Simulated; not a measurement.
# Magnetic state of MnIn2Se4 from several starts

Wanted: the moments of MnIn2Se4 and the energy of each order that was tried.

Program: an electronic-structure code. Level of theory: PBE; plane-wave spin-polarised DFT, collinear, default PAW files, self-consistent single point. Results are calculated unless marked as measured.

In doubt: couplings from runs with rigid moments are approximate, which bears on exchange couplings and what follows from them.

## Step 1: The starting structure

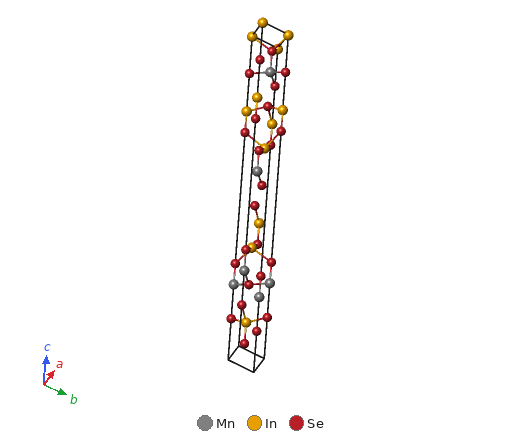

The starting structure, seen from a free direction (manganese grey, indium orange, selenium red). This picture shows the conventional cell, with its axes. Bonds to atoms that aren't drawn are left out. Some periodic images of atoms are drawn too.

## Step 2: Order 1, typed as ferro +

The first start has every moment pointing the same way.

Contents of input.yaml:

```yaml
crystal:
  lattice:
    - [2.1059840219, 1.215890442, 13.4135484387]
    - [-2.1059840219, 1.215890442, 13.4135484387]
    - [0.0, -2.4317808839, 13.4135484387]
  atoms:
    - { symbol: Mn, position: [0.767483, 0.767483, 0.767483], spin: 4.5 }
    - { symbol: In, position: [0.002888, 0.002888, 0.002888] }
    - { symbol: In, position: [0.233641, 0.233641, 0.233641] }
    - { symbol: Se, position: [0.116906, 0.116906, 0.116906] }
    - { symbol: Se, position: [0.873146, 0.873146, 0.873146] }
    - { symbol: Se, position: [0.703125, 0.703125, 0.703125] }
    - { symbol: Se, position: [0.298811, 0.298811, 0.298811] }
magnetization:
  spin_polarized: true
kpoints:
  mp_grid: { grid: [8, 8, 8] }
hamiltonian:
  xc: pbe
scf:
  occupations: { method: fermi_dirac, width: 0.1 }
  lower_state_search: "off"
checkpoint:
  write: ground.run
  compress: false
  write_wavefunctions: false
  write_every: 100000
output:
  write_density: true
  write_potential: true
  elf: true
  volumetric_format: npy
```

Launch:

```sh
dft run input.yaml --threads 4 --pin off --max-ram 8192MiB --backend cpu --events-out ev --progress --plain --runs-dir out
```

Numbers of over 12 decimals in the logs are rounded to 6 here.

The program printed:

```text
basis.fft_grid_basis auto: the FFT boxes are laid along the combinations [[1, -1, 0], [0, 1, 0], [0, -1, 1]] of the cell's own vectors, 4.212, 13.632 and 4.212 Å long. The dense box has 30×96×30 points. Along the cell's own vectors, as sized, it would have 96×96×96, 10.24 times as many. Of the 6 symmetry operations that the crystal satisfies within crystal.symmetry.tolerance (time reversal apart; of a slab, those tha [...]
Engine: dft, x86_64-unknown-linux-gnu
Pseudopotentials: kind: paw
Pseudopotential: Mn, paw, valence charge 15, recommended cutoff 420 eV (normal), Mn.paw
Pseudopotential: In, paw, valence charge 13, recommended cutoff 420 eV (normal), In.paw
Pseudopotential: Se, paw, valence charge 16, recommended cutoff 420 eV (normal), Se.paw
Functional definition: PBE
  parameter kappa = 0.804
  parameter beta = 0.066725
  exchange = pbe_x(kappa = kappa, mu = beta*pi^2/3)
  correlation = pbe_c(beta = beta)
Crystal: 7 atoms, lattice volume = 206.084 Å³
Basis set: ecut = 420 eV, 3975 PW (Γ), FFT grids on a1−a2, a2, −a2+a3
Bands: 66, of which v1, the nominal top of the filled ones, is band 53 counted from 1 (52 counted from 0)
Symmetry: 6 space group operations
Space group: R3m (ITA 160), of the structure as read, at distance tolerance 5.9e-5 Å
Magnetic group: BNS 160.65 (UNI 1295), of the structure as read, at distance tolerance 5.9e-5 Å
k-points: 65 of 512 (time reversal used)
Non-local potential: Mn, projectors of the file, l = 0: 3, l = 1: 2, l = 2: 3, l = 3: 1
Non-local potential: In, projectors of the file, l = 0: 2, l = 1: 2, l = 2: 2, l = 3: 2
Non-local potential: Se, projectors of the file, l = 0: 2, l = 1: 2, l = 2: 3, l = 3: 1
PAW form: soft (Blöchl's): semilocal exchange-correlation on the pseudo side does not see the compensation charge
PAW one-centre angular grid: Mn, 590 points (default); XC on 64 Gauss nodes
PAW one-centre angular grid: In, 590 points (default); XC on 64 Gauss nodes
PAW one-centre angular grid: Se, 590 points (default); XC on 64 Gauss nodes
Initial density: superposition of atomic densities (chi_scale 0.1, normalization cell, long waves kept (reshape's long-wave potential 0.46 eV rms))
Starting moments: Σ|m| = 4.5 μB on 1 of 7 sites
Initial wavefunctions: pseudopotential atomic-orbital guess
Functional: x = pbe(κ = 0.804, μ = 0.219515), c = pbe(β = 0.066725)
SCF iter   1: F=—  HF=-36981.363864 eV  |F-HF|=—  |Δ(HF+E_count)|=         —  Δρ=1.85e-1 (↑3.53e-2 ↓1.85e-1)  dr2=2.49e2  dr2_m=1.15e1  M=1.300 μB ∫|m|=1.519 μB  β_m=0.30  ethr=3.10e-3  ⟨swp⟩=6.2  Hψ=30452  notcnv=0  defer=43
preconditioner: auto → Kerker (q_TF=auto, 2.438 Å⁻¹)  [metal: Δε(μ)=0.002 eV  Ē_g=12.041 eV  σ=0.100 eV  W_gap=0.00  n_scr=58 (ndim 8)  ℏωp=19.5 eV  f_vac=0.105  D(μ)=7.14/eV (n_scr^D=58)]
spin=Collinear: Kerker preconditioning applied to the charge; magnetization (m = ρ↑ − ρ↓) channel mixes plain (no charge-response kernel on spin).
SCF iter   2: F=—  HF=-36978.880370 eV  |F-HF|=—  |Δ(HF+E_count)|=    2.48e0  Δρ=1.02e-1 (↑1.02e-1 ↓3.91e-2)  dr2=3.85e1  dr2_m=2.10e0  M=3.557 μB ∫|m|=3.903 μB  β_m=0.30  ethr=3.10e-3  ⟨swp⟩=4.1  Hψ=20236  notcnv=0  defer=507
SCF iter   3: F=—  HF=-36974.915159 eV  |F-HF|=—  |Δ(HF+E_count)|=    3.97e0  Δρ=2.19e-2 (↑1.68e-2 ↓2.19e-2)  dr2=4.18e0  dr2_m=5.93e-2  M=4.927 μB ∫|m|=4.936 μB  β_m=0.30  ethr=3.10e-3  ⟨swp⟩=3.7  Hψ=19441  notcnv=0  defer=334
Mixer restart at iter 3: flushing history
spin-set hold released at iteration 3 (the charge has settled, or the pull on large starting moments outlasts its swing): the magnetisation degrees of freedom join the quasi-Newton model from the next iteration; the mixer history was flushed
SCF iter   4: F=—  HF=-36974.521218 eV  |F-HF|=—  |Δ(HF+E_count)|=   3.94e-1  Δρ=1.26e-2 (↑1.01e-2 ↓1.26e-2)  dr2=3.10e0  dr2_m=5.99e-2  M=4.943 μB ∫|m|=4.954 μB  β_m=0.43  ethr=3.10e-3  ⟨swp⟩=2.2  Hψ=12097  notcnv=0  defer=344
SCF iter   5: F=—  HF=-36974.339455 eV  |F-HF|=—  |Δ(HF+E_count)|=   1.82e-1  Δρ=6.91e-3 (↑6.31e-3 ↓6.91e-3)  dr2=2.25e0  dr2_m=1.79e-2  M=4.944 μB ∫|m|=4.957 μB  β_m=0.71  ethr=2.95e-3  ⟨swp⟩=2.3  Hψ=9428  notcnv=0  defer=343
SCF iter   6: F=—  HF=-36974.063470 eV  |F-HF|=—  |Δ(HF+E_count)|=   2.76e-1  Δρ=3.13e-3 (↑2.33e-3 ↓3.13e-3)  dr2=7.10e-1  dr2_m=2.89e-3  M=4.881 μB ∫|m|=4.902 μB  β_m=0.86  ethr=2.15e-3  ⟨swp⟩=2.7  Hψ=10717  notcnv=0  defer=368
SCF iter   7: F=—  HF=-36973.984449 eV  |F-HF|=—  |Δ(HF+E_count)|=   7.90e-2  Δρ=1.67e-3 (↑1.67e-3 ↓1.35e-3)  dr2=1.27e-1  dr2_m=2.03e-4  M=4.782 μB ∫|m|=4.820 μB  β_m=0.81  ethr=6.76e-4  ⟨swp⟩=2.8  Hψ=10499  notcnv=0  defer=367
SCF iter   8: F=—  HF=-36973.971256 eV  |F-HF|=—  |Δ(HF+E_count)|=   1.32e-2  Δρ=8.45e-4 (↑8.45e-4 ↓8.35e-4)  dr2=2.65e-2  dr2_m=2.74e-5  M=4.741 μB ∫|m|=4.794 μB  β_m=0.83  ethr=1.21e-4  ⟨swp⟩=2.4  Hψ=15096  notcnv=0  defer=318
SCF iter   9: F=—  HF=-36973.972237 eV  |F-HF|=—  |Δ(HF+E_count)|=   9.82e-4  Δρ=5.69e-4 (↑4.33e-4 ↓5.69e-4)  dr2=9.92e-3  dr2_m=6.39e-5  M=4.745 μB ∫|m|=4.798 μB  β_m=0.89  ethr=2.52e-5  ⟨swp⟩=2.0  Hψ=14156  notcnv=0  defer=318
SCF iter  10: F=—  HF=-36973.973442 eV  |F-HF|=—  |Δ(HF+E_count)|=   1.20e-3  Δρ=2.20e-4 (↑2.02e-4 ↓2.20e-4)  dr2=1.51e-3  dr2_m=2.10e-6  M=4.743 μB ∫|m|=4.796 μB  β_m=0.94  ethr=9.45e-6  ⟨swp⟩=2.0  Hψ=10667  notcnv=0  defer=318
SCF iter  11: F=—  HF=-36973.974077 eV  |F-HF|=—  |Δ(HF+E_count)|=   6.35e-4  Δρ=1.45e-4 (↑1.45e-4 ↓1.25e-4)  dr2=3.71e-4  dr2_m=8.44e-7  M=4.745 μB ∫|m|=4.797 μB  β_m=0.97  ethr=1.44e-6  ⟨swp⟩=2.0  Hψ=11372  notcnv=0  defer=318
SCF iter  12: F=—  HF=-36973.974300 eV  |F-HF|=—  |Δ(HF+E_count)|=   2.23e-4  Δρ=2.56e-4 (↑2.56e-4 ↓1.16e-4)  dr2=3.82e-4  dr2_m=1.22e-5  M=4.741 μB ∫|m|=4.795 μB  β_m=0.76  ethr=3.54e-7  ⟨swp⟩=2.0  Hψ=14384  notcnv=0  defer=318
SCF iter  13: F=—  HF=-36973.974257 eV  |F-HF|=—  |Δ(HF+E_count)|=   4.31e-5  Δρ=3.21e-5 (↑3.21e-5 ↓3.13e-5)  dr2=3.01e-5  dr2_m=7.31e-8  M=4.744 μB ∫|m|=4.797 μB  β_m=0.88  ethr=3.54e-7  ⟨swp⟩=2.0  Hψ=11989  notcnv=0  defer=318
SCF iter  14: F=—  HF=-36973.974105 eV  |F-HF|=—  |Δ(HF+E_count)|=   1.52e-4  Δρ=2.81e-5 (↑2.81e-5 ↓2.24e-5)  dr2=8.91e-6  dr2_m=4.17e-8  M=4.744 μB ∫|m|=4.797 μB  β_m=0.87  ethr=2.87e-8  ⟨swp⟩=2.0  Hψ=12906  notcnv=0  defer=318
SCF iter  15: F=—  HF=-36973.974108 eV  |F-HF|=—  |Δ(HF+E_count)|=   3.30e-6  Δρ=2.53e-5 (↑2.53e-5 ↓1.56e-5)  dr2=5.57e-6  dr2_m=7.84e-8  M=4.744 μB ∫|m|=4.797 μB  β_m=0.85  ethr=8.49e-9  ⟨swp⟩=2.0  Hψ=14555  notcnv=0  defer=318
SCF iter  16: F=—  HF=-36973.974108 eV  |F-HF|=—  |Δ(HF+E_count)|=   3.93e-7  Δρ=1.47e-5 (↑1.47e-5 ↓8.24e-6)  dr2=1.85e-6  dr2_m=2.99e-8  M=4.744 μB ∫|m|=4.797 μB  β_m=0.88  ethr=5.31e-9  ⟨swp⟩=2.2  Hψ=10164  notcnv=0  defer=318
SCF iter  17: F=—  HF=-36973.974109 eV  |F-HF|=—  |Δ(HF+E_count)|=   2.79e-7  Δρ=2.04e-6 (↑2.04e-6 ↓1.98e-6)  dr2=1.68e-7  dr2_m=6.80e-11  M=4.744 μB ∫|m|=4.797 μB  β_m=0.86  ethr=1.76e-9  ⟨swp⟩=2.0  Hψ=9927  notcnv=0  defer=318
SCF iter  18: F=-36973.974109 eV  HF=-36973.974109 eV  |F-HF|=1.90e-8  |Δ(HF+E_count)|=   6.34e-8  Δρ=1.96e-6 (↑1.96e-6 ↓1.64e-6)  dr2=8.35e-8  dr2_m=1.83e-10  M=4.744 μB ∫|m|=4.797 μB  ethr=9.52e-11  ⟨swp⟩=10.8  Hψ=28968  notcnv=0
SCF 1 converged in 18 iterations: F = -36973.974109 eV  dr2 = 8.35e-8
  greatest PAW one-centre occupation: 1.003 electrons in one spin orbital (limit 2), on the Mn atom at site 0 (counted from 0), in its partial waves of l = 1
SCF converged after 18 iterations
Magnetization: 4.7440 μB (54.8720 up, 50.1280 down)
Absolute magnetization: 4.7980 μB (∫|ρ↑−ρ↓|, with the PAW one-centre terms)
Spin contamination: 0.1164 ħ² per cell (⟨S²⟩ above its minimum at these occupations)
Per-site moments (μB) at R_I (Å): [(4.080099, 1.038055), (0.012961, 1.147497), (0.00415245, 1.081774), (0.038483, 1.038055), (0.0030579, 1.099776), (0.011564, 1.068296), (0.016791, 1.081774)]
Free energy (F): -36973.974109 eV
Harris-Foulkes:  -36973.974109 eV  (|F-HF|=1.90e-8)
Internal energy: -36973.931422 eV  (E = F + TS)
E sigma→0 (E₀):  -36973.952766 eV
Entropy (-TS):   -0.042686 eV (-6.098 meV/atom)
Fermi energy:    7.020045 eV
--- Per-component energies (eV) ---
  E_band       = -2132.170504
  E_kinetic    = 1255.081663
  E_local      = -16817.905791  (includes V_loc(G=0)·N_el)
  E_nonlocal   = -1396.273881
  E_hartree    = 7798.780330
  E_xc         = -955.416518
  E_vxc        = -729.154941  (∫ρ·V_xc dr)
  E_paw        = -17263.142692  (= ΣΔE_a)
  E_vpaw       = -41.469734  (= ΣTr[D̂ρ^β])
  E_aug_tail   = -0.002379  (compensation charges beyond the density's cutoff)
  E_ewald      = -9595.052154
  E_smearing   = -0.042686  (= −TS)
  E_closure    = -0.000000  (closes the sum)
  Σ components = -36973.974109   (vs F -36973.974109, Δ=0.00e0)
--- Band table (eV; the first three rows and the last of 130) ---
  k-point 0 ↑: bands = [... 49 lower, 5.0000, 5.2489, 5.2489, 6.0348, 6.4977, 7.5489, 7.5489, 7.5973, ... 9 higher]
  k-point 1 ↑: bands = [... 49 lower, 4.7145, 4.9467, 5.3781, 6.4145, 6.7096, 7.2070, 7.3224, 7.9024, ... 9 higher]
  k-point 2 ↑: bands = [... 49 lower, 4.4165, 4.7495, 5.3968, 5.8208, 6.4985, 6.8269, 7.5902, 7.9192, ... 9 higher]
  k-point 64 ↓: bands = [... 49 lower, 5.1380, 6.5584, 7.0229, 8.3243, 8.3243, 8.7673, 9.4881, 9.9861, ... 9 higher]
```

Run time: 53 s. Hardware: 4 threads of Intel Xeon 6975P-C (Granite Rapids), shared host; peak memory 1.5 GiB.

Reading the cycles: dr2 is the Hartree energy of the density residual (eV), the measure of convergence; HF is the Harris–Foulkes estimate of the energy, which meets the free energy F at convergence.

Site moment by atom:

```csv
atom,site moment (μB)
Mn1,4.08
In2,0.01
In3,0.00
Se4,0.04
Se5,0.00
Se6,0.01
Se7,0.02
```

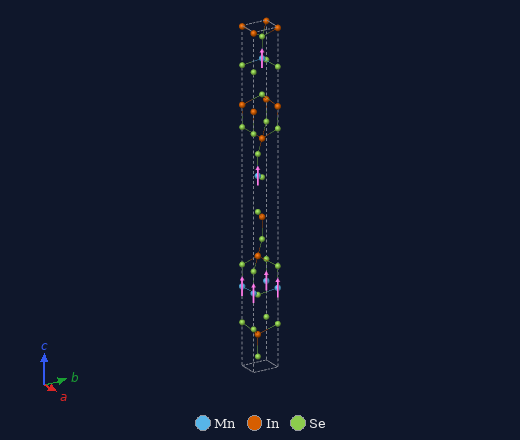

Site moment as arrows, the longest 4.08 μB. Up and down stand for the sign. Arrows give size and sign along the axis of quantisation, drawn up and down the page. Bonds to atoms that aren't drawn are left out. Some periodic images of atoms are drawn too.

The run ends ferromagnetic, with moments up to 4.08 μB.

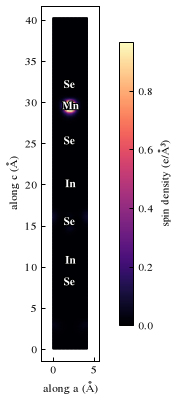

Spin density in the ac plane of the conventional cell at fractional y = 0.000, with atoms of Mn and In and Se within 0.2 Å of it. The map starts off the cell's origin, so that atoms lie inside it.

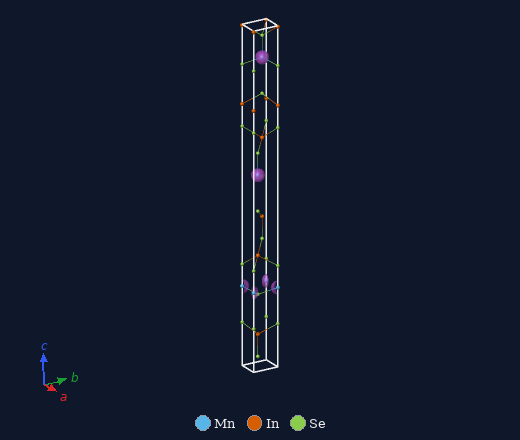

Surface of spin density = 0.4 e/Å³, which holds about 70 % of the integral of its size. Bonds to atoms that aren't drawn are left out.

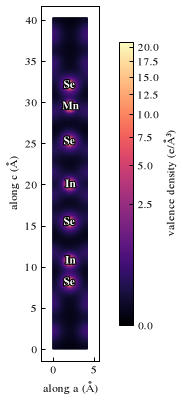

Valence density in the ac plane of the conventional cell at fractional y = 0.000, with atoms of Mn and In and Se within 0.2 Å of it. It is the smooth field of the valence electrons, not physical close to the nuclei. The map starts off the cell's origin, so that atoms lie inside it. The colour scale is stretched toward low values.

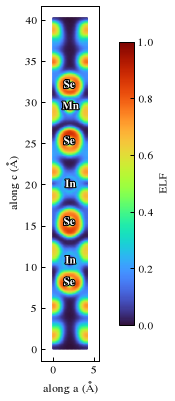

ELF in the ac plane of the conventional cell at fractional y = 0.000, with atoms of Mn and In and Se within 0.2 Å of it. It is the smooth field of the valence electrons, not physical close to the nuclei. The map starts off the cell's origin, so that atoms lie inside it.

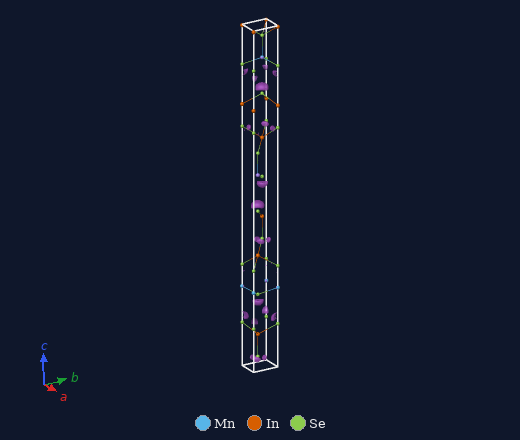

Surface of ELF = 0.81. Bonds to atoms that aren't drawn are left out.

## Step 3: Run 2 (antiferro q=(0,0,1/2) +−)

Wavevectors q are in fractions of the reciprocal vectors of the first cell as typed.

Opposed moments come next; the k mesh has the same density, so that energies compare.

The cell is doubled to 14 atoms to hold this order.

Contents of input.yaml:

```yaml
crystal:
  lattice:
    - [2.1059840219, 1.215890442, 13.4135484387]
    - [-2.1059840219, 1.215890442, 13.4135484387]
    - [0.0, -4.8635617678, 26.8270968774]
  atoms:
    - { symbol: Mn, position: [0.767483, 0.767483, 0.3837415], spin: 4.5 }
    - { symbol: Mn, position: [0.767483, 0.767483, 0.8837415], spin: -4.5 }
    - { symbol: In, position: [0.002888, 0.002888, 0.001444] }
    - { symbol: In, position: [0.002888, 0.002888, 0.501444] }
    - { symbol: In, position: [0.233641, 0.233641, 0.1168205] }
    - { symbol: In, position: [0.233641, 0.233641, 0.6168205] }
    - { symbol: Se, position: [0.116906, 0.116906, 0.058453] }
    - { symbol: Se, position: [0.116906, 0.116906, 0.558453] }
    - { symbol: Se, position: [0.873146, 0.873146, 0.436573] }
    - { symbol: Se, position: [0.873146, 0.873146, 0.936573] }
    - { symbol: Se, position: [0.703125, 0.703125, 0.3515625] }
    - { symbol: Se, position: [0.703125, 0.703125, 0.8515625] }
    - { symbol: Se, position: [0.298811, 0.298811, 0.1494055] }
    - { symbol: Se, position: [0.298811, 0.298811, 0.6494055] }
magnetization:
  spin_polarized: true
kpoints:
  mp_grid: { grid: [8, 8, 4] }
hamiltonian:
  xc: pbe
scf:
  occupations: { method: fermi_dirac, width: 0.1 }
  lower_state_search: "off"
checkpoint:
  write: ground.run
  compress: false
  write_wavefunctions: false
  write_every: 100000
```

The program printed:

```text
[...]
Crystal: 14 atoms, lattice volume = 412.168 Å³
Basis set: ecut = 420 eV, 8019 PW (Γ), FFT grids on a1−a2, a2, −a1−a2+a3
Bands: 132, of which v1, the nominal top of the filled ones, is band 105 counted from 1 (104 counted from 0)
Symmetry: 2 space group operations
[...]
k-points: 78 of 256 (time reversal used)
[...]
Starting moments: Σ|m| = 9 μB on 2 of 14 sites
Starting magnetic order: antiferromagnet; a translation exchanges its spin sublattices: spin-degenerate at every k-point
[...]
SCF iter   1: F=—  HF=-73962.595262 eV  |F-HF|=—  |Δ(HF+E_count)|=         —  Δρ=1.33e-1 (↑1.33e-1 ↓1.33e-1)  dr2=4.87e2  dr2_m=2.35e1  M=0.000 μB ∫|m|=2.576 μB  β_m=0.30  ethr=3.10e-3  ⟨swp⟩=5.6  Hψ=35694  notcnv=0  defer=319
[...]
SCF iter  20: F=-73948.081276 eV  HF=-73948.081276 eV  |F-HF|=1.89e-8  |Δ(HF+E_count)|=   1.36e-7  Δρ=1.25e-6 (↑1.25e-6 ↓1.25e-6)  dr2=8.10e-8  dr2_m=2.00e-10  M=0.000 μB ∫|m|=9.102 μB  ethr=4.76e-11  ⟨swp⟩=3.0  Hψ=24934  notcnv=0
SCF 1 converged in 20 iterations: F = -73948.081276 eV  dr2 = 8.10e-8
[...]
SCF converged after 20 iterations
Magnetization: 0.0000 μB (105.0000 up, 105.0000 down)
Absolute magnetization: 9.1056 μB (∫|ρ↑−ρ↓|, with the PAW one-centre terms)
[...]
Per-site moments (μB) at R_I (Å): [(3.967367, 1.038055), (-3.967367, 1.038055), (-0.00293034, 1.147497), (0.00293034, 1.147497), (0.00265776, 1.081774), (-0.00265776, 1.081774), (0.00433014, 1.038055), (-0.00433014, 1.038055), (-0.00476406, 1.099776), (0.00476406, 1.099776), (-0.012631, 1.068296), (0.012631, 1.068296), (0.00860006, 1.081774), (-0.00860006, 1.081774)]
Free energy (F): -73948.081276 eV
[...]
Internal energy: -73948.002037 eV  (E = F + TS)
E sigma→0 (E₀):  -73948.041657 eV
Entropy (-TS):   -0.079239 eV (-5.660 meV/atom)
Fermi energy:    6.909195 eV
[...]
```

Elapsed: 2.1 min, on 4 threads; peak memory 4.5 GiB.

Site moment by atom:

```csv
atom,site moment (μB)
Mn1,3.97
Mn2,-3.97
In3,0.00
In4,0.00
In5,0.00
In6,0.00
Se7,0.00
Se8,0.00
Se9,0.00
Se10,0.00
Se11,-0.01
Se12,0.01
Se13,0.01
Se14,-0.01
```

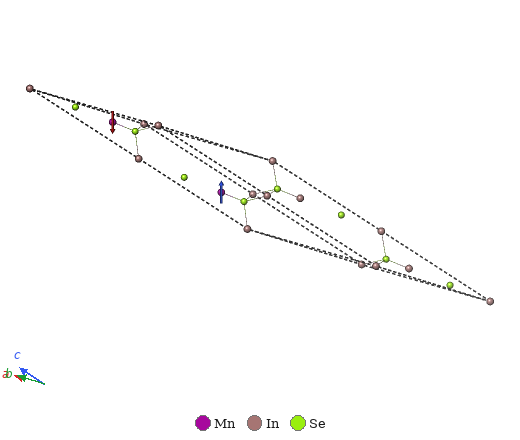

Site moment as arrows, the longest 3.97 μB. Up and down stand for the sign. Arrows give size and sign along the axis of quantisation, drawn up and down the page. The two directions have two colours. Bonds to atoms that aren't drawn are left out. Some periodic images of atoms are drawn too.

The run ends antiferromagnetic, with moments up to 3.97 μB, 9.50 meV an atom below the first run in free energy.

## Step 4: Ranking

Lowest of the starts tried; no proof of the ground state. Ranking, by row:

```csv
typed order,final state,order kept,energy over the lowest (meV an atom),energy (meV a magnetic atom),largest moment (μB),net moment (μB a cell),atoms
"antiferro q=(0,0,1/2) +-",antiferromagnetic,yes,0,0,3.967,0,14
ferro +,ferromagnetic,yes,9.504,66.53,4.08,4.744,7
```

## Step 5: Results

```yaml
lowest_state_found: antiferromagnetic (typed antiferro q=(0,0,1/2) +−)
largest_site_moment_in_that_state: 3.97 μB
net_moment_a_cell_in_that_state: 0 μB
next_state: ferromagnetic, 66.5 meV a magnetic atom higher
```

What this shows: Of the runs that finished, the antiferromagnetic state from the start «antiferro q=(0,0,1/2) +−» lies lowest, with moments up to 3.97 μB, 67 meV a magnetic atom below the next, a ferromagnetic state. The moments on Mn change by no more than 3 % between the orders, so they keep their size. A coupling run on the lowest state with moments reads a negative rotation (-0.86 meV a cell at q = (-0.50, -0.50, 0.00) of its cell, a point of a coarse mesh), so another order, collinear or not, may lie lower; for orders in the ranking the self-consistent energies outweigh this reading.

**Limits.** Only free energies at a smearing of 0.1 eV are compared; with states at the Fermi level the differences shift at zero width. Only 2 distinct collinear end states were compared; further patterns, canted and longer-period orders are not in the ranking. The cell is a computed entry of a database, at its computed volume; whether it is the phase that this substance takes at low temperature was not checked, so the results belong to this structure alone. The program's own search for lower states was off in the run that this rests on. This state has no gap, for one spin at least. Whether the real crystal is a metal was not checked: correlation or a distortion that this level or cell lacks can open a gap in such compounds.

[Logs and program files are shortened in this print: banners, set-up blocks, solver, clock and traceback lines can be left out without a mark of their own.]

[Logs are printed without paths, hosts, clocks, repeated set-up lines and the standing remarks that a program may print on its own settings, such as how far it seeks lower states.]

[Hosts, paths, dates, database ids (printed as entryN), source tags and the programs' standing remarks are cut or masked in the printed files.]

[Where a cell is said to come from a database of computed structures, the database is the Materials Project.]
